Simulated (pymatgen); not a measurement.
# Powder pattern of SrBi₃

SrBi₃ (space group Pm3̄m, No. 221), with a = 5.052 Å (computed by DFT). This is a computed pattern, not a measured one: kinematic X-ray intensities for Cu Kα radiation (1.5418 Å) from 10° to 90°, with the atoms at rest and neutral spherical atoms. Lines under 2 % of the strongest are left out.

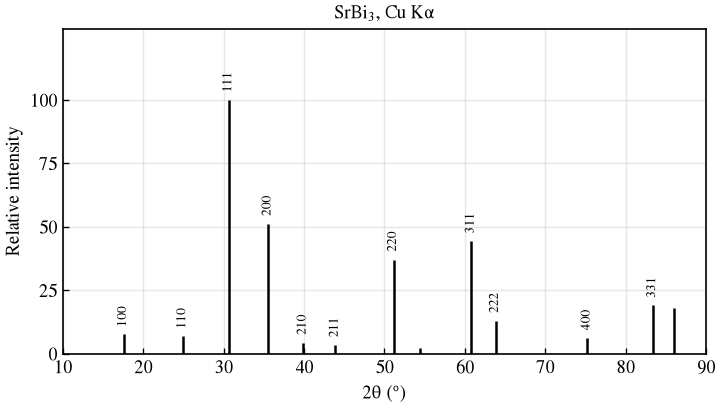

(111) dominates at 2θ = 30.65° (d = 2.917 Å). The next strongest, (200) at 35.54°, reaches 51 % of it. Towards low angles the pattern ends with (100) at 17.55°, from planes 5.052 Å apart. In a cubic cell a = d√(h² + k² + l²); (220) at 51.14° has d = 1.7862 Å and so gives a = 1.7862 × √8 = 5.052 Å.

Measured cost: 1.5 s on 1 thread of Arm Neoverse V2, shared host (pymatgen, X-ray powder pattern, SrBi3).
